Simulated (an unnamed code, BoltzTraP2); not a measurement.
**Strain and the band edges of CaS (Oldhamite)**

What does a small strain do to the gap and valleys of CaS (Oldhamite)?

Method: DFT PBE, scalar-relativistic, plane waves, PAW, in the unnamed code.

The database entry behind the starting cell differs from later determinations by our own check (0.1 to 0.3 % short, probably kX units), so it need not match the best structure at ambient conditions.

## Step 1: Set-up

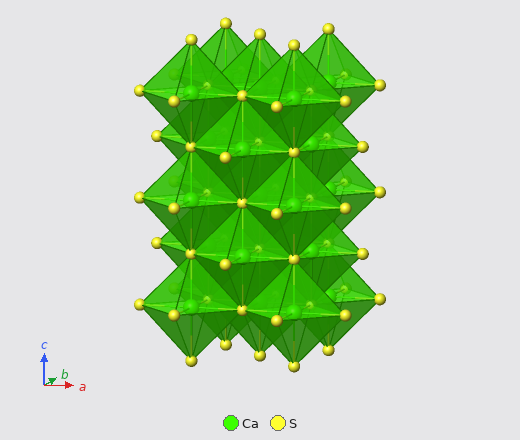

The cell as given, slightly off an axis (calcium green, sulfur yellow). 1×1×2 cells are drawn. This picture shows the conventional cell, with its axes. Some periodic images of atoms are drawn too.

## Step 2: The cell as tabulated

The cell keeps its given size, so that the results do not carry the functional's error in volume. Symmetry or small forces leave the ions in place.

The input, input.yaml:

```yaml
crystal:
  lattice:
    - [0.0, 2.843, 2.843]
    - [2.843, 0.0, 2.843]
    - [2.843, 2.843, 0.0]
  atoms:
    - { symbol: Ca, position: [0.0, 0.0, 0.0] }
    - { symbol: S, position: [0.5, 0.5, 0.5] }
kpoints:
  mp_grid: { grid: [8, 8, 8] }
hamiltonian:
  xc: pbe
scf:
  occupations: { method: gaussian, width: 0.02 }
output:
  forces: true
  stress: true
  eigenvalues: true
  populations: true
  write_density: true
  write_potential: true
  elf: true
  volumetric_format: npy
```

On the command line:

```bash
$ dft run input.yaml --threads 2 --pin off --max-ram 5120MiB --backend cpu --events-out ev --progress --plain --runs-dir out
```

Numbers of over 12 decimals in the logs are rounded to 6 here.

What it wrote:

```text
Engine: dft, x86_64-unknown-linux-gnu
Pseudopotentials: kind: paw
Pseudopotential: Ca, paw, valence charge 10, recommended cutoff 420 eV (normal), Ca.paw
Pseudopotential: S, paw, valence charge 6, recommended cutoff 420 eV (normal), S.paw
Functional definition: PBE
  parameter kappa = 0.804
  parameter beta = 0.066725
  exchange = pbe_x(kappa = kappa, mu = beta*pi^2/3)
[...]
k-point 1: bands = [... 4 lower, -5.2090, 5.3567, 5.7919, 5.7919, 10.1804, 10.4106, 10.4106, 10.9703]
  k-point 2: bands = [... 4 lower, -4.9339, 4.1895, 5.3470, 5.3470, 10.3071, 10.9919, 10.9919, 12.2031]
  k-point 28: bands = [... 4 lower, -4.5724, 4.2302, 4.2302, 4.4634, 10.8474, 10.8474, 12.0245, 12.4591]
--- Löwdin populations: 2 sites ---
  site symbol       q [e]
     0     Ca      8.4336
     1      S      7.2913
  spilling = 0.017191 (of n_electrons = 16.000000)
[key lines of the parts left out:]
SCF converged after 6 iterations
Free energy (F): -2723.260535 eV
Fermi energy:    7.193750 eV
P = ⅓ Tr σ = 0.7954 GPa (7.954 kbar)
```

It took 0.81 s on 2 threads of Intel Xeon Platinum 8259CL at 2.50GHz (Skylake/Cascade Lake), shared host; peak memory 0.36 GiB; 1.4 s of CPU time.

This step gave:

```yaml
free_energy: -2723.2605 eV
pressure: 0.7954 GPa
energy_per_atom: -1361.6303 eV
volume_per_atom: 22.98 Å³
vbm_k: 0, 0, 0
cbm_k: 0, -0.5, -0.5
gap_on_the_ground_state_mesh: 2.352 eV
direct_gap_on_the_ground_state_mesh: 3.161 eV
```

At this level the gap is 2.35 eV on the k-mesh of the self-consistent run, which can miss the band edges.

## Step 3: Effective masses

The curvature is taken from levels at small steps around each extremum, in 13 directions and at two step lengths.

input.yaml, the sections that differ from step 2:

```yaml
scf:
  occupations: { method: gaussian, width: 0.01 }
  n_extra_bands: 8
output:
  eigenvalues: true
  eigenstates:
    kpoints:
      - [0.0, -0.5, -0.5]
      - [0.0, -0.49638018, -0.49638018]
      - [0.00361982, -0.5, -0.49638018]
      - [0.00361982, -0.49638018, -0.5]
      - [0.002559599, -0.497440401, -0.494880801]
      - [-0.002559599, -0.497440401, -0.5]
      - [0.002559599, -0.494880801, -0.497440401]
      - [-0.002559599, -0.5, -0.497440401]
      [... 98 more points cut here ...]
checkpoint:
  read: start.run
  write: ck
  compress: false
  write_wavefunctions: false
  write_every: 100000
# crystal, kpoints, hamiltonian: as in step 2
```

What it wrote:

```text
Warning: checkpoint.read: basis.xc_grid differs: saved 2, current 1 (points along each axis for each point of the dense box; where the key is left out runs that use forces, runs that use the stress, dielectric runs by a finite field, finite-displacement phonons, runs of phonons.displacement_patterns under a GGA or a meta-GGA, phonons by method: dfpt, dielectric runs by the response, runs on support functions, runs on [...]
[...]
--- Band table (eV; the first three rows and the last of 29) ---
  k-point 0: bands = [... 4 lower, -5.3173, 6.0180, 6.0180, 6.0180, 10.1814, 10.1814, 10.1814, 10.2022, ... 4 higher]
  k-point 1: bands = [... 4 lower, -5.2089, 5.3568, 5.7920, 5.7920, 10.1803, 10.4105, 10.4105, 10.9703, ... 4 higher]
  k-point 2: bands = [... 4 lower, -4.9337, 4.1896, 5.3471, 5.3471, 10.3070, 10.9918, 10.9918, 12.2030, ... 4 higher]
  k-point 28: bands = [... 4 lower, -4.5723, 4.2303, 4.2303, 4.4635, 10.8474, 10.8474, 12.0244, 12.4590, ... 4 higher]
[key lines of the parts left out:]
SCF converged after 3 iterations
Free energy (F): -2723.260542 eV
Fermi energy:    7.193797 eV
```

Wall time 1.7 s (2 threads); peak memory 0.35 GiB; 3.2 s of CPU time.

This step gave:

```
gap                             : 2.352 eV
least direct gap at the extrema : 3.161 eV
```

Principal masses from central differences at 0.008 and 0.03 1/Å; none where several bands meet, where no mass tensor could be fitted or where the gap at the point is too small for a parabola. Band extrema:

```csv
band,point,k1,k2,k3,valleys in the zone,degeneracy,E - E_VBM (eV),direct gap there (eV),m1 (m_e),m2 (m_e),m3 (m_e),DOS mass of one valley (m_e),conductivity mass (m_e),non-parabolicity (1/eV)
conduction,X,0,-0.5,-0.5,3,1,2.352,3.161,0.31,0.31,1.42,0.516,0.42,-
valence,Γ,0,0,0,1,3,0,4.163,-,-,-,-,-,-
```

The refined gap is 2.352 eV, within a few meV of the value on the ground-state mesh. The valence top is threefold here, which spin–orbit coupling would split.

## Step 4: Strained cell: uniform, +0.5 %

Uniform scaling of the cell gives the volume potentials and the stiffness against it.

The cell differs from the one that the last finished run ended in (a 4.021 → 4.041 Å, b 4.021 → 4.041 Å, c 4.021 → 4.041 Å).

The input, input.yaml:

```yaml
crystal:
  lattice:
    - [0.0, 2.857215, 2.857215]
    - [2.857215, 0.0, 2.857215]
    - [2.857215, 2.857215, 0.0]
  atoms:
    - { symbol: Ca, position: [0.0, 0.0, 0.0] }
    - { symbol: S, position: [0.5, 0.5, 0.5] }
kpoints:
  mp_grid: { grid: [6, 6, 6] }
hamiltonian:
  xc: pbe
scf:
  occupations: { method: gaussian, width: 0.01 }
  n_extra_bands: 8
output:
  forces: true
  stress: true
  eigenvalues: true
  eigenstates:
    kpoints: [[0.0, 0.5, 0.5], [0.5, 0.0, 0.5], [0.5, 0.5, 0.0], [0.0, 0.0, 0.0]]
  write_potential: true
  volumetric_format: npy
```

What it wrote:

```text
[...]
Crystal: 2 atoms, lattice volume = 46.651 Å³
Basis set: ecut = 420 eV, 941 PW (Γ), exchange–correlation on 60×60×60 points (8 copies of the dense FFT grid, shifted against one another)
Bands: 16, of which v1, the nominal top of the filled ones, is band 8 counted from 1 (7 counted from 0)
Symmetry: 48 space group operations
[...]
k-points: 16 of 216
[...]
k-point 0: bands = [... 4 lower, -5.4221, 5.8643, 5.8643, 5.8643, 9.9547, 10.0287, 10.0287, 10.0287, ... 4 higher]
  k-point 1: bands = [... 4 lower, -5.2421, 4.8336, 5.5066, 5.5066, 10.0294, 10.4109, 10.4109, 11.1823, ... 4 higher]
  k-point 2: bands = [... 4 lower, -4.8522, 3.4073, 4.9582, 4.9582, 10.3867, 11.3234, 11.3234, 12.4754, ... 4 higher]
  k-point 15: bands = [... 4 lower, -4.7279, 3.8277, 4.4781, 4.5038, 9.5405, 11.7283, 11.7403, 12.3398, ... 4 higher]
[key lines of the parts left out:]
SCF converged after 7 iterations
Free energy (F): -2723.261588 eV
Fermi energy:    7.056424 eV
P = ⅓ Tr σ = -0.0728 GPa (-0.728 kbar)
```

Elapsed: 0.76 s, on 2 threads; peak memory 0.38 GiB.

From the run's Fermi level; bands 1 to 8 are filled. Levels at the listed points:

```csv
k1,k2,k3,band 6 (eV),band 7 (eV),band 8 (eV),band 9 (eV),band 10 (eV),band 11 (eV)
0,0.5,0.5,-3.447,-1.991,-1.991,1.192,4.382,4.776
0.5,0,0.5,-3.447,-1.991,-1.991,1.192,4.382,4.776
0.5,0.5,0,-3.447,-1.991,-1.991,1.192,4.382,4.776
0,0,0,-1.192,-1.192,-1.192,2.898,2.972,2.972
```

The pressure is -0.07 GPa.

The run ends at a pressure of -0.07 GPa.

## Step 5: Strained cell: uniform, -0.5 %

The opposite sign, so that central differences cancel the even orders.

The cell differs from the one that the last finished run ended in (a 4.041 → 4.001 Å, b 4.041 → 4.001 Å, c 4.041 → 4.001 Å).

Edit input.yaml of step 4 so:

```diff
@@ -2,5 +2,5 @@
   lattice:
-    - [0.0, 2.857215, 2.857215]
-    - [2.857215, 0.0, 2.857215]
-    - [2.857215, 2.857215, 0.0]
+    - [0.0, 2.828785, 2.828785]
+    - [2.828785, 0.0, 2.828785]
+    - [2.828785, 2.828785, 0.0]
   atoms:
```

What it wrote:

```text
[...]
Crystal: 2 atoms, lattice volume = 45.272 Å³
Basis set: ecut = 420 eV, 893 PW (Γ), exchange–correlation on 54×54×54 points (8 copies of the dense FFT grid, shifted against one another)
Bands: 16, of which v1, the nominal top of the filled ones, is band 8 counted from 1 (7 counted from 0)
Symmetry: 48 space group operations
[...]
k-points: 16 of 216
[...]
k-point 0: bands = [... 4 lower, -5.2091, 6.1763, 6.1763, 6.1763, 10.3361, 10.3361, 10.3361, 10.4558, ... 4 higher]
  k-point 1: bands = [... 4 lower, -5.0150, 5.1154, 5.7962, 5.7962, 10.3650, 10.7342, 10.7342, 11.6631, ... 4 higher]
  k-point 2: bands = [... 4 lower, -4.5934, 3.6388, 5.2195, 5.2195, 10.7352, 11.6880, 11.6880, 12.9546, ... 4 higher]
  k-point 15: bands = [... 4 lower, -4.4723, 4.0796, 4.7433, 4.7638, 9.8402, 12.1304, 12.1318, 12.7813, ... 4 higher]
[key lines of the parts left out:]
SCF converged after 7 iterations
Free energy (F): -2723.254625 eV
Fermi energy:    7.334340 eV
P = ⅓ Tr σ = 1.7369 GPa (17.369 kbar)
```

Run time: 0.75 s. Hardware: 2 threads; peak memory 0.38 GiB; 1.3 s of CPU time.

From the run's Fermi level; bands 1 to 8 are filled. Levels at the listed points:

```csv
k1,k2,k3,band 6 (eV),band 7 (eV),band 8 (eV),band 9 (eV),band 10 (eV),band 11 (eV)
0,0.5,0.5,-3.474,-1.978,-1.978,1.158,4.473,4.96
0.5,0,0.5,-3.474,-1.978,-1.978,1.158,4.473,4.96
0.5,0.5,0,-3.474,-1.978,-1.978,1.158,4.473,4.96
0,0,0,-1.158,-1.158,-1.158,3.002,3.002,3.002
```

The pressure is 1.74 GPa.

The run ends at a pressure of 1.74 GPa.

## Step 6: Strained cell: along z, +0.5 %

A stretch along z lowers the symmetry: it can split degenerate edges and shift valleys on the z axis against those on x and y.

The cell differs from the one that the last finished run ended in (a 4.001 → 4.031 Å, b 4.001 → 4.031 Å, c 4.001 → 4.021 Å).

Edit input.yaml of step 5 so:

```diff
@@ -2,5 +2,5 @@
   lattice:
-    - [0.0, 2.828785, 2.828785]
-    - [2.828785, 0.0, 2.828785]
-    - [2.828785, 2.828785, 0.0]
+    - [0.0, 2.843, 2.857215]
+    - [2.843, 0.0, 2.857215]
+    - [2.843, 2.843, 0.0]
   atoms:
```

What it wrote:

```text
[...]
Crystal: 2 atoms, lattice volume = 46.188 Å³
Basis set: ecut = 420 eV, 909 PW (Γ), exchange–correlation on 54×54×54 points (8 copies of the dense FFT grid, shifted against one another)
Bands: 16, of which v1, the nominal top of the filled ones, is band 8 counted from 1 (7 counted from 0)
Symmetry: 16 space group operations
[...]
k-points: 30 of 216
[...]
k-point 0: bands = [... 4 lower, -5.3522, 5.9644, 5.9680, 5.9680, 10.1067, 10.1169, 10.1424, 10.1424, ... 4 higher]
  k-point 1: bands = [... 4 lower, -5.1676, 4.9262, 5.6006, 5.6029, 10.1404, 10.5091, 10.5268, 11.3287, ... 4 higher]
  k-point 2: bands = [... 4 lower, -4.7673, 3.4833, 5.0433, 5.0448, 10.5018, 11.4413, 11.4469, 12.6306, ... 4 higher]
  k-point 29: bands = [... 4 lower, -4.7331, 3.6806, 5.1721, 5.1721, 8.3310, 11.5515, 11.9906, 12.7298, ... 4 higher]
[key lines of the parts left out:]
SCF converged after 6 iterations
Free energy (F): -2723.260725 eV
Fermi energy:    7.148154 eV
P = ⅓ Tr σ = 0.5081 GPa (5.081 kbar)
```

Run time: 1 s. Hardware: 2 threads; peak memory 0.38 GiB; 1.8 s of CPU time.

From the run's Fermi level; bands 1 to 8 are filled. Levels at the listed points:

```csv
k1,k2,k3,band 6 (eV),band 7 (eV),band 8 (eV),band 9 (eV),band 10 (eV),band 11 (eV)
0,0.5,0.5,-3.451,-1.997,-1.989,1.18,4.416,4.835
0.5,0,0.5,-3.451,-1.997,-1.989,1.18,4.416,4.835
0.5,0.5,0,-3.467,-1.976,-1.976,1.183,4.403,4.843
0,0,0,-1.184,-1.18,-1.18,2.959,2.969,2.994
```

The run ends at a pressure of 0.51 GPa.

## Step 7: Strained cell: along z, -0.5 %

The opposite sign, so that central differences cancel the even orders.

The cell differs from the one that the last finished run ended in (a 4.031 → 4.011 Å, b 4.031 → 4.011 Å, γ 59.8 → 60.2°).

Edit input.yaml of step 6 so:

```diff
@@ -2,4 +2,4 @@
   lattice:
-    - [0.0, 2.843, 2.857215]
-    - [2.843, 0.0, 2.857215]
+    - [0.0, 2.843, 2.828785]
+    - [2.843, 0.0, 2.828785]
     - [2.843, 2.843, 0.0]
```

What it wrote:

```text
[...]
Crystal: 2 atoms, lattice volume = 45.728 Å³
Basis set: ecut = 420 eV, 893 PW (Γ), exchange–correlation on 54×54×54 points (8 copies of the dense FFT grid, shifted against one another)
Bands: 16, of which v1, the nominal top of the filled ones, is band 8 counted from 1 (7 counted from 0)
Symmetry: 16 space group operations
[...]
k-points: 30 of 216
[...]
k-point 0: bands = [... 4 lower, -5.2811, 6.0695, 6.0695, 6.0735, 10.2208, 10.2208, 10.2571, 10.2836, ... 4 higher]
  k-point 1: bands = [... 4 lower, -5.0918, 5.0202, 5.6971, 5.6996, 10.2523, 10.6165, 10.6348, 11.4890, ... 4 higher]
  k-point 2: bands = [... 4 lower, -4.6810, 3.5605, 5.1304, 5.1320, 10.6180, 11.5627, 11.5685, 12.7904, ... 4 higher]
  k-point 29: bands = [... 4 lower, -4.6438, 3.7873, 5.2467, 5.2467, 8.4086, 11.6928, 12.1331, 12.8912, ... 4 higher]
[key lines of the parts left out:]
SCF converged after 7 iterations
Free energy (F): -2723.258405 eV
Fermi energy:    7.241048 eV
P = ⅓ Tr σ = 1.1112 GPa (11.112 kbar)
```

The job ended after 1 s (2 threads; peak memory 0.38 GiB; 1.8 s of CPU time).

From the run's Fermi level; bands 1 to 8 are filled. Levels at the listed points:

```csv
k1,k2,k3,band 6 (eV),band 7 (eV),band 8 (eV),band 9 (eV),band 10 (eV),band 11 (eV)
0,0.5,0.5,-3.472,-1.981,-1.974,1.17,4.437,4.902
0.5,0,0.5,-3.472,-1.981,-1.974,1.17,4.437,4.902
0.5,0.5,0,-3.454,-1.994,-1.994,1.167,4.452,4.892
0,0,0,-1.171,-1.171,-1.167,2.98,2.98,3.016
```

The run ends at a pressure of 1.11 GPa.

[end of part 1 of 2]

[Launcher and loader lines and one remark on files are left out of these logs.]

[Logs are printed without paths, hosts, clocks, repeated set-up lines and the standing remarks that a program may print on its own settings, such as how far it seeks lower states.]

[Hosts, paths, dates, database ids (printed as entryN), source tags and the programs' standing remarks are cut or masked in the printed files.]
